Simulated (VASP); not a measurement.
# How plane-wave cutoff and SCF solver change a VASP run on ZnS, part 2 of 3

Aim: find what the plane-wave cutoff and SCF solver change for ZnS, and what they cost. The atoms are off their equilibrium sites, so that forces can be compared too. The series runs use PBE. The atoms of the start are displaced at random from the sites of a F-43m cell.

VASP 6.6.1; PBE; plane waves and PAW (Zn, S).

So far. Step 7 (Plane-wave cutoff: ENCUT = 360): Against the run before the energy moves by +0.02 meV an atom and the pressure by -0.11 GPa, after 12 cycles in 85 s.

The database entry behind the starting cell differs from later determinations by our own check (about 0.1 % short), so it need not match the best structure at ambient conditions.

### Step 8. Plane-wave cutoff: ENCUT = 440

INCAR reads:

```
SYSTEM = ZnS
PREC = Accurate
ENCUT = 440
EDIFF = 1E-06
NELM = 100
ISMEAR = -1
SIGMA = 0.05
LREAL = .FALSE.
ALGO = Normal
GGA = PE
NBANDS = 15
LORBIT = 11
LWAVE = .FALSE.
LCHARG = .FALSE.
KPAR = 2
ISIF = 2
```

POSCAR reads:

```
ZnS
1.0
    0.0000000000      2.7020000000      2.7020000000
    2.7020000000      0.0000000000      2.7020000000
    2.7020000000      2.7020000000      0.0000000000
Zn S
1 1
Direct
    0.2397190000      0.2437320000      0.2477960000
   -0.0090390000      0.0118540000     -0.0118510000
```

KPOINTS reads:

```
Automatic mesh
0
Gamma
9 9 9
0 0 0
```

The projector-augmented-wave data sets are Zn and S (PBE family, release 64).

Launch:

```sh
$ mpirun -np 2 vasp_std
```

What it wrote:

```text
[... set-up lines as in an earlier step ...]
 entering main loop
       N       E                     dE             d eps       ncg     rms          rms(c)
DAV:   1     0.764038416664E+02    0.76404E+02   -0.78343E+03 10950   0.126E+03
DAV:   2    -0.240335368793E+01   -0.78807E+02   -0.74156E+02 12224   0.244E+02
DAV:   3    -0.721667303765E+01   -0.48133E+01   -0.47888E+01 13610   0.597E+01
DAV:   4    -0.726489864570E+01   -0.48226E-01   -0.48211E-01 13330   0.627E+00
[...]
DAV:  10    -0.683444711333E+01   -0.16620E-03   -0.20721E-04 12848   0.126E-01    0.426E-02
DAV:  11    -0.683444314754E+01    0.39658E-05   -0.27461E-05 13750   0.657E-02    0.708E-03
DAV:  12    -0.683444385124E+01   -0.70370E-06   -0.34526E-06 12413   0.215E-02
   1 F= -.68344439E+01 E0= -.68344439E+01  d E =-.729550E-10
```

Wall time 2.2 min (2 MPI ranks of AMD EPYC 7R13 (Zen 3), shared host); peak memory 0.52 GiB; 4.3 min of CPU time.

From OUTCAR (step 8):

```text
  Total        0.4468949      0.4469082      0.4278674      0.2966755      0.1104498     -0.1090644
  in kB       18.1480491     18.1485910     17.3753581     12.0477584      4.4852807     -4.4290179
  external PRESSURE =      17.8906660 kB  Pullay stress =       0.0000000 kB

 POSITION                                       TOTAL-FORCE (eV/Angst)
 -----------------------------------------------------------------------------------
      1.32811      1.31727      1.30628         0.109146     -0.107290      0.297368
      2.70201      5.34756      2.70961        -0.109146      0.107290     -0.297368
 -----------------------------------------------------------------------------------
    total drift:                                0.000627      0.000359     -0.000043

  FREE ENERGIE OF THE ION-ELECTRON SYSTEM (eV)
  ---------------------------------------------------
  free  energy   TOTEN  =        -6.8344438512 eV

  energy  without entropy=       -6.8344438512  energy(sigma->0) =       -6.83444385

[... 1 part as in an earlier step ...]

[... 2 further parts left out ...]
[key lines of the parts left out:]
E-fermi :   3.0771
```

Against the run before the energy moves by -0.32 meV an atom and the pressure by +0.12 GPa, after 12 cycles in 2.2 min.

### Step 9. Plane-wave cutoff: ENCUT = 550

INCAR: that of step 8 with these lines changed.

```diff
@@ -2,3 +2,3 @@
 PREC = Accurate
-ENCUT = 440
+ENCUT = 550
 EDIFF = 1E-06
```

POSCAR is that of step 8.

KPOINTS is that of step 8.

Launch:

```sh
$ mpirun -np 2 vasp_std
```

What it wrote:

```text
[... set-up lines as in an earlier step ...]
 entering main loop
       N       E                     dE             d eps       ncg     rms          rms(c)
DAV:   1     0.843017610360E+02    0.84302E+02   -0.89355E+03 10950   0.147E+03
DAV:   2    -0.165850978713E+01   -0.85960E+02   -0.80373E+02 12217   0.274E+02
DAV:   3    -0.720705560492E+01   -0.55485E+01   -0.55185E+01 13750   0.652E+01
DAV:   4    -0.726580710463E+01   -0.58751E-01   -0.58730E-01 13232   0.702E+00
[...]
DAV:  10    -0.683547575636E+01   -0.16556E-03   -0.20565E-04 12939   0.125E-01    0.423E-02
DAV:  11    -0.683547199503E+01    0.37613E-05   -0.27059E-05 13680   0.642E-02    0.690E-03
DAV:  12    -0.683547266641E+01   -0.67138E-06   -0.33723E-06 12455   0.213E-02
   1 F= -.68354727E+01 E0= -.68354727E+01  d E =-.722420E-10
```

Elapsed: 2.7 min, on 2 MPI ranks; peak memory 0.64 GiB.

From OUTCAR (step 9):

```text
  Total        0.4772333      0.4770801      0.4576722      0.2978576      0.1105139     -0.1090595
  in kB       19.3800696     19.3738485     18.5857051     12.0957608      4.4878820     -4.4288215
  external PRESSURE =      19.1132077 kB  Pullay stress =       0.0000000 kB

 POSITION                                       TOTAL-FORCE (eV/Angst)
 -----------------------------------------------------------------------------------
      1.32811      1.31727      1.30628         0.109299     -0.107573      0.297409
      2.70201      5.34756      2.70961        -0.109299      0.107573     -0.297409
 -----------------------------------------------------------------------------------
    total drift:                                0.000906     -0.000346      0.000075

  FREE ENERGIE OF THE ION-ELECTRON SYSTEM (eV)
  ---------------------------------------------------
  free  energy   TOTEN  =        -6.8354726664 eV

  energy  without entropy=       -6.8354726663  energy(sigma->0) =       -6.83547267

[... 1 part as in an earlier step ...]

[... 2 further parts left out ...]
[key lines of the parts left out:]
E-fermi :   3.0771
```

Against the run before the energy moves by -0.51 meV an atom and the pressure by +0.12 GPa, after 12 cycles in 2.7 min.

### Step 10. The plane-wave cutoff series as a table

This step: convergence of PBE results with the cutoff; plane waves and PAW (VASP 6.6.1).

Derived from the runs above.

Differences are taken from the run with ENCUT = 550. Results of the series, by row:

| setting | status | energy less the reference (meV/atom) | pressure (GPa) | largest force difference (meV/Å) | gap (eV) | SCF cycles | wall time (s) |
| --- | --- | --- | --- | --- | --- | --- | --- |
| ENCUT = 170 | converged | 1212 | -112.1 | 35.26 | 1.932 | 13 | 30 |
| ENCUT = 210 | converged | 112.1 | -23.17 | 5.667 | 2.103 | 13 | 43 |
| ENCUT = 250 | converged | 15.76 | -2.642 | 1.89 | 2.061 | 12 | 46 |
| ENCUT = 280 | converged | 5.147 | 1.002 | 1.895 | 2.056 | 12 | 89.1 |
| ENCUT = 320 | converged | 0.8136 | 1.779 | 1.335 | 2.059 | 12 | 90.1 |
| ENCUT = 360 | converged | 0.8342 | 1.667 | 1.085 | 2.062 | 12 | 85.1 |
| ENCUT = 440 | converged | 0.5144 | 1.789 | 0.283 | 2.065 | 12 | 130.1 |
| ENCUT = 550 | converged | 0 | 1.911 | 0 | 2.065 | 12 | 159.1 |

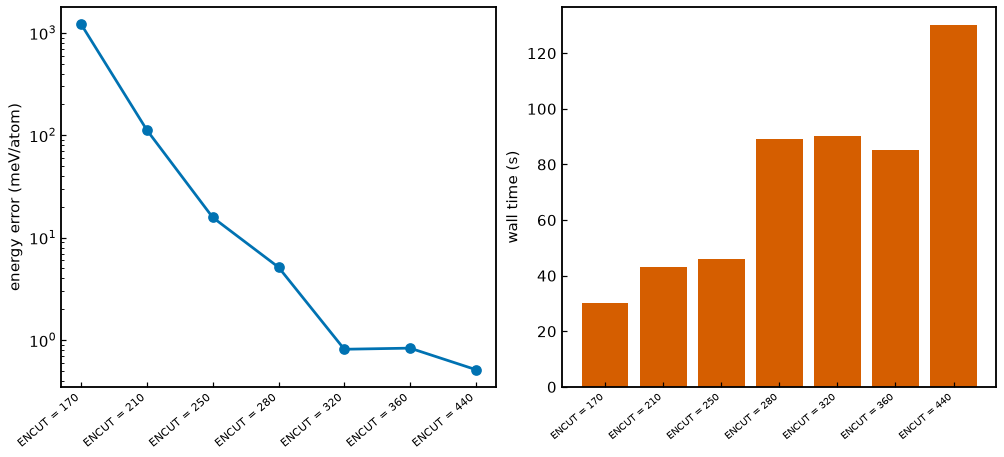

The energy error in size, against the reference run (errors under 0.01 are drawn at 0.01), and the wall time by setting.

### Step 11. SCF solver: ALGO = Normal

This step: PBE; plane waves and PAW (Zn, S) (VASP 6.6.1).

All solvers should reach one answer; they differ in cycles and robustness.

INCAR: that of step 9 with these lines changed.

```diff
@@ -2,3 +2,3 @@
 PREC = Accurate
-ENCUT = 550
+ENCUT = 400
 EDIFF = 1E-06
```

POSCAR is that of step 9.

KPOINTS is that of step 9.

Launch:

```sh
$ mpirun -np 2 vasp_std
```

What it wrote:

```text
[... set-up lines as in an earlier step ...]
 entering main loop
       N       E                     dE             d eps       ncg     rms          rms(c)
DAV:   1     0.731168055029E+02    0.73117E+02   -0.74301E+03 10950   0.118E+03
DAV:   2    -0.271893702324E+01   -0.75836E+02   -0.71413E+02 12350   0.234E+02
DAV:   3    -0.722122196424E+01   -0.45023E+01   -0.44828E+01 13813   0.576E+01
DAV:   4    -0.726436373711E+01   -0.43142E-01   -0.43132E-01 13267   0.595E+00
DAV:   5    -0.726487049307E+01   -0.50676E-03   -0.50674E-03 14198   0.613E-01    0.689E+00
DAV:   6    -0.685419261840E+01    0.41068E+00   -0.79208E-01 16822   0.320E+01    0.536E+00
DAV:   7    -0.683412765881E+01    0.20065E-01   -0.26459E-01 12833   0.484E+00    0.275E+00
DAV:   8    -0.683350572564E+01    0.62193E-03   -0.54486E-03 13729   0.901E-01    0.744E-01
DAV:   9    -0.683375861502E+01   -0.25289E-03   -0.13229E-03 13442   0.301E-01    0.936E-02
DAV:  10    -0.683392492112E+01   -0.16631E-03   -0.20883E-04 12708   0.125E-01    0.410E-02
DAV:  11    -0.683392077137E+01    0.41498E-05   -0.27262E-05 13820   0.643E-02    0.722E-03
DAV:  12    -0.683392149645E+01   -0.72508E-06   -0.34325E-06 12420   0.213E-02
   1 F= -.68339215E+01 E0= -.68339215E+01  d E =-.735574E-10
```

Wall time 2.1 min (2 MPI ranks); peak memory 0.47 GiB; 4.1 min of CPU time.

From OUTCAR (step 11):

```text
   ENCUT  =  400.0 eV  29.40 Ry    5.42 a.u.   6.23  6.23  6.23*2*pi/ulx,y,z

   NELECT =      18.0000    total number of electrons

 E-fermi :   3.0772

 k-point     1 :       0.0000    0.0000    0.0000
  band No.  band energies     occupation
    ...
      5      -3.7381      2.00000
      6      -3.7374      2.00000
      7       2.0585      2.00000
      8       2.0986      2.00000
      9       2.1586      2.00000
     10       4.2222      0.00000
     11       8.4845      0.00000
     12       8.5073      0.00000
     13       8.5362      0.00000
     14      13.8666      0.00000
    ...

  Total        0.4183136      0.4183280      0.3993029      0.2963506      0.1103052     -0.1089238
  in kB       16.9873864     16.9879717     16.2153747     12.0345643      4.4794052     -4.4233096
  external PRESSURE =      16.7302443 kB  Pullay stress =       0.0000000 kB

 POSITION                                       TOTAL-FORCE (eV/Angst)
 -----------------------------------------------------------------------------------
      1.32811      1.31727      1.30628         0.109053     -0.107199      0.297081
      2.70201      5.34756      2.70961        -0.109053      0.107199     -0.297081
 -----------------------------------------------------------------------------------
    total drift:                                0.000627      0.000359     -0.000045

  FREE ENERGIE OF THE ION-ELECTRON SYSTEM (eV)
  ---------------------------------------------------
  free  energy   TOTEN  =        -6.8339214964 eV

  energy  without entropy=       -6.8339214964  energy(sigma->0) =       -6.83392150

[... 5 parts as in an earlier step ...]

[... 11 further parts left out ...]
```

Numbers from this step:

- free energy (TOTEN): -6.834 eV
- pressure: 1.673 GPa
- gap on the k-mesh: 2.064 eV
- least direct gap on the k-mesh: 2.064 eV

The series starts at -3.4170 eV an atom and 1.67 GPa, after 12 cycles in 2.1 min.

### Step 12. SCF solver: ALGO = Fast

INCAR: that of step 11 with these lines changed.

```diff
@@ -8,3 +8,3 @@
 LREAL = .FALSE.
-ALGO = Normal
+ALGO = Fast
 GGA = PE
```

POSCAR is that of step 11.

KPOINTS is that of step 11.

Launch:

```sh
$ mpirun -np 2 vasp_std
```

What it wrote:

```text
[... set-up lines as in an earlier step ...]
 entering main loop
       N       E                     dE             d eps       ncg     rms          rms(c)
[... 5 cycles as in an earlier step ...]
RMM:   6    -0.686057500960E+01    0.40430E+00   -0.78199E-01 12748   0.847E+00    0.554E+00
RMM:   7    -0.683284438723E+01    0.27731E-01   -0.20510E-01 13098   0.438E+00    0.257E+00
RMM:   8    -0.683419746467E+01   -0.13531E-02   -0.38610E-02 14737   0.156E+00    0.113E+00
RMM:   9    -0.683371206833E+01    0.48540E-03   -0.93408E-03 12698   0.110E+00    0.247E-01
[...]
RMM:  13    -0.683392018328E+01   -0.38111E-05   -0.34944E-05 13879   0.510E-02    0.209E-02
RMM:  14    -0.683392125556E+01   -0.10723E-05   -0.10895E-05 12488   0.277E-02    0.137E-02
RMM:  15    -0.683392147769E+01   -0.22213E-06   -0.21202E-06  8146   0.136E-02
   1 F= -.68339215E+01 E0= -.68339215E+01  d E =-.719579E-10
```

The job ended after 2.8 min (2 MPI ranks; peak memory 0.47 GiB; 5.6 min of CPU time).

Parts of OUTCAR (step 12):

```text
  Total        0.4518497      0.4518632      0.4328461      0.2961397      0.1102116     -0.1088310
  in kB       18.3492605     18.3498079     17.5775403     12.0259986      4.4756047     -4.4195399
  external PRESSURE =      18.0922029 kB  Pullay stress =       0.0000000 kB

 POSITION                                       TOTAL-FORCE (eV/Angst)
 -----------------------------------------------------------------------------------
      1.32811      1.31727      1.30628         0.109050     -0.107197      0.297070
      2.70201      5.34756      2.70961        -0.109050      0.107197     -0.297070
 -----------------------------------------------------------------------------------
    total drift:                                0.000609      0.000378     -0.000093

  FREE ENERGIE OF THE ION-ELECTRON SYSTEM (eV)
  ---------------------------------------------------
  free  energy   TOTEN  =        -6.8339214777 eV

  energy  without entropy=       -6.8339214776  energy(sigma->0) =       -6.83392148

[... 2 parts as in an earlier step ...]

[... 1 further part left out ...]
[key lines of the parts left out:]
E-fermi :   3.0780
```

Against the first of the series the energy stays within 0.01 meV an atom; the pressure moves by +0.14 GPa, after 15 cycles in 2.8 min.

### Step 13. SCF solver: ALGO = VeryFast

INCAR: that of step 12 with these lines changed.

```diff
@@ -8,3 +8,3 @@
 LREAL = .FALSE.
-ALGO = Fast
+ALGO = VeryFast
 GGA = PE
```

POSCAR is that of step 12.

KPOINTS is that of step 12.

Launch:

```sh
$ mpirun -np 2 vasp_std
```

What it wrote:

```text
[... set-up lines as in an earlier step ...]
 entering main loop
       N       E                     dE             d eps       ncg     rms          rms(c)
RMM:   1     0.620318824068E+02    0.62032E+02   -0.57206E+03  5475   0.102E+03
RMM:   2     0.398131313002E+01   -0.58051E+02   -0.82386E+02  5475   0.201E+02
RMM:   3    -0.406266006464E+01   -0.80440E+01   -0.95724E+01  5475   0.800E+01
RMM:   4    -0.674613768054E+01   -0.26835E+01   -0.18093E+01  5475   0.338E+01
[...]
RMM:  18    -0.683392075524E+01   -0.60583E-04   -0.12183E-04 12761   0.114E-01    0.270E-02
RMM:  19    -0.683392083752E+01   -0.82283E-07   -0.29360E-05 13475   0.600E-02    0.464E-03
RMM:  20    -0.683392130853E+01   -0.47101E-06   -0.60344E-06 13711   0.224E-02
   1 F= -.68339213E+01 E0= -.68339213E+01  d E =-.645693E-10
```

Elapsed: 3.5 min, on 2 MPI ranks; peak memory 0.47 GiB.

OUTCAR, selected parts (step 13):

```text
  Total        0.3956073      0.3956247      0.3766031      0.2960846      0.1101928     -0.1088202
  in kB       16.0653008     16.0660085     15.2935551     12.0237633      4.4748410     -4.4191027
  external PRESSURE =      15.8082881 kB  Pullay stress =       0.0000000 kB

 POSITION                                       TOTAL-FORCE (eV/Angst)
 -----------------------------------------------------------------------------------
      1.32811      1.31727      1.30628         0.109056     -0.107212      0.297084
      2.70201      5.34756      2.70961        -0.109056      0.107212     -0.297084
 -----------------------------------------------------------------------------------
    total drift:                                0.000588      0.000407     -0.000147

  FREE ENERGIE OF THE ION-ELECTRON SYSTEM (eV)
  ---------------------------------------------------
  free  energy   TOTEN  =        -6.8339213085 eV

  energy  without entropy=       -6.8339213085  energy(sigma->0) =       -6.83392131

[... 2 parts as in an earlier step ...]

[... 1 further part left out ...]
[key lines of the parts left out:]
E-fermi :   3.0838
```

Against the first of the series the energy stays within 0.01 meV an atom; the pressure moves by -0.09 GPa, after 20 cycles in 3.5 min.

### Step 14. SCF solver: ALGO = All

INCAR: that of step 13 with these lines changed.

```diff
@@ -8,3 +8,3 @@
 LREAL = .FALSE.
-ALGO = VeryFast
+ALGO = All
 GGA = PE
```

POSCAR is that of step 13.

KPOINTS is that of step 13.

Launch:

```sh
$ mpirun -np 2 vasp_std
```

What it wrote:

```text
[... set-up lines as in an earlier step ...]
 entering main loop
       N       E                     dE             d eps       ncg     rms           ort
DAV:   1     0.731168055029E+02    0.73117E+02   -0.79788E+03  5475   0.135E+03
DAV:   2    -0.271893702324E+01   -0.75836E+02   -0.71413E+02  5475   0.234E+02
DAV:   3    -0.722122196424E+01   -0.45023E+01   -0.44828E+01  5475   0.576E+01
DAV:   4    -0.726436373711E+01   -0.43142E-01   -0.43132E-01  5475   0.595E+00
DAV:   5    -0.726487049307E+01   -0.50676E-03   -0.50674E-03  5475   0.613E-01
SDA:   6    -0.619835776292E+01    0.10665E+01   -0.50674E-03  5475   0.295E+01   0.000E+00
 gam= 0.000 g(H,U,f)=  0.193E+01 0.102E+01 0.262E-11 ort(H,U,f) = 0.000E+00 0.000E+00 0.000E+00
 gam= 0.000 trial= 0.400  step=  0.3398 mean=  0.4000
CGA:   7    -0.669780419760E+01   -0.49945E+00   -0.50133E+00  5475   0.401E+00   0.215E-01
 gam= 0.136 g(H,U,f)=  0.269E+00 0.132E+00 0.178E-12 ort(H,U,f) =-0.294E+00 0.315E+00 0.653E-12
 gam= 0.136 trial= 0.394  step=  0.5564 mean=  0.3940
[...]
gam= 0.340 trial= 0.462  step=  0.5069 mean=  0.4619
CGA:  11    -0.683384657952E+01   -0.67424E-03   -0.67408E-03  5475   0.179E-03   0.728E-05
 gam= 0.067 g(H,U,f)=  0.176E-03 0.292E-05 0.234E-16 ort(H,U,f) =-0.116E-04 0.188E-04 0.269E-16
 gam= 0.067 trial= 0.466  step=  0.7352 mean=  0.4664
CGA:  12    -0.683391289572E+01   -0.66316E-04   -0.66042E-04  5475   0.216E-04   0.204E-05
 gam= 0.121 g(H,U,f)=  0.208E-04 0.772E-06 0.795E-17 ort(H,U,f) = 0.139E-05 0.649E-06 0.382E-17
 gam= 0.121 trial= 0.493  step=  0.5910 mean=  0.4933
CGA:  13    -0.683391928604E+01   -0.63903E-05   -0.64573E-05  5475   0.824E-05  -0.137E-05
 gam= 0.381 g(H,U,f)=  0.715E-05 0.109E-05 0.888E-17 ort(H,U,f) =-0.151E-05 0.138E-06 0.840E-17
 gam= 0.381 trial= 0.503  step=  0.4597 mean=  0.5030
CGA:  14    -0.683392104946E+01   -0.17634E-05   -0.17729E-05  5475   0.101E-05   0.439E-06
 gam= 0.123 g(H,U,f)=  0.943E-06 0.692E-07 0.846E-18 ort(H,U,f) = 0.172E-06 0.267E-06 0.376E-17
 gam= 0.123 trial= 0.499  step=  0.5738 mean=  0.4987
SDA:  15    -0.683392136634E+01   -0.31687E-06   -0.30580E-06  5475   0.385E-06   0.295E-06
 gam= 0.000 g(H,U,f)=  0.357E-06 0.278E-07 0.152E-18 ort(H,U,f) = 0.263E-06 0.320E-07 0.491E-18
 gam= 0.000 trial= 0.506  step=  0.6935 mean=  0.5062
 final diagonalization occupied
   1 F= -.68339214E+01 E0= -.68339214E+01  d E =-.708591E-10
```

The job ended after 2.8 min (2 MPI ranks; peak memory 0.71 GiB; 5.5 min of CPU time).

From OUTCAR (step 14):

```text
  Total        0.4241138      0.4241256      0.4051088      0.2961397      0.1102111     -0.1088308
  in kB       17.2229271     17.2234040     16.4511498     12.0260011      4.4755865     -4.4195324
  external PRESSURE =      16.9658270 kB  Pullay stress =       0.0000000 kB

 POSITION                                       TOTAL-FORCE (eV/Angst)
 -----------------------------------------------------------------------------------
      1.32811      1.31727      1.30628         0.109033     -0.107180      0.297032
      2.70201      5.34756      2.70961        -0.109033      0.107180     -0.297032
 -----------------------------------------------------------------------------------
    total drift:                                0.000625      0.000362     -0.000049

  FREE ENERGIE OF THE ION-ELECTRON SYSTEM (eV)
  ---------------------------------------------------
  free  energy   TOTEN  =        -6.8339213663 eV

  energy  without entropy=       -6.8339213663  energy(sigma->0) =       -6.83392137

[... 2 parts as in an earlier step ...]

[... 1 further part left out ...]
[key lines of the parts left out:]
E-fermi :   3.0787
```

Against the first of the series the energy stays within 0.01 meV an atom; the pressure moves by +0.02 GPa, after 15 cycles in 2.8 min.

[end of part 2 of 3]

[Lines on the potential files, build, host, timing and source positions are cut from VASP's logs without a mark.]

[Logs are printed without paths, hosts, clocks, repeated set-up lines and the standing remarks that a program may print on its own settings, such as how far it seeks lower states.]

[Hosts, paths, dates, database ids (printed as entryN), source tags and the programs' standing remarks are cut or masked in the printed files.]

[A measured line is paired with the nearest computed mode of its activity, which favours agreement.]

[In band tables of VASP the shares of atoms and orbitals are scaled to a sum of 1 inside the atoms' spheres.]
